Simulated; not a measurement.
System: TiO2 (Anatase, I4_1/amd), space group I4_1/amd.

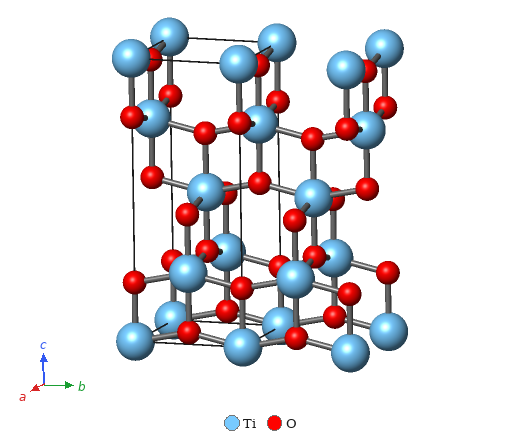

The structure (titanium blue, oxygen red). 1×2×1 conventional cells are drawn. Some periodic images of atoms are drawn too.

```
Ti O
1.0
    -1.86993    1.86993    4.72925
     1.86993   -1.86993    4.72925
     1.86993    1.86993   -4.72925
Ti O
2 4
Direct
  0.00000 0.00000 0.00000
  0.75000 0.25000 0.50000
  0.20794 0.20794 0.00000
  0.95794 0.45794 0.50000
  0.54206 0.04206 0.50000
  0.79206 0.79206 0.00000
```

Method: DFT LDA, scalar-relativistic, plane waves, PAW; PAW set soft_1. Run with cutoff 420 eV, 12×12×12 k-mesh, fixed occupations, PAW set soft 1. The PAW files were made for PBE and serve the other functionals too.

Question: Give the static dielectric tensor (ions relaxed, fixed cell) at this level of theory.

With one main axis (tetragonal system), two principal values must be equal and the third, along that axis, is free. Polar modes add to the electronic screening, so the static value lies above ε∞ (6.67 on average), here by 37.67. The principal values of the static dielectric tensor (ions relaxed, fixed cell) are 27.24, 52.89 and 52.89.

Static dielectric tensor (ions relaxed, fixed cell):

```
52.89  0.00  0.00
 0.00 52.89  0.00
 0.00  0.00 27.24
```

Measured cost: 20 min on 4 threads of Arm Neoverse V1, shared host (DFPT phonons and Raman tensors, LDA, TiO2, 6 atoms, k-mesh 12×12×12, cutoff 420 eV).

[Logs are printed without paths, hosts, clocks, repeated set-up lines and the standing remarks that a program may print on its own settings, such as how far it seeks lower states.]

[Hosts, paths, dates, database ids (printed as entryN), source tags and the programs' standing remarks are cut or masked in the printed files.]
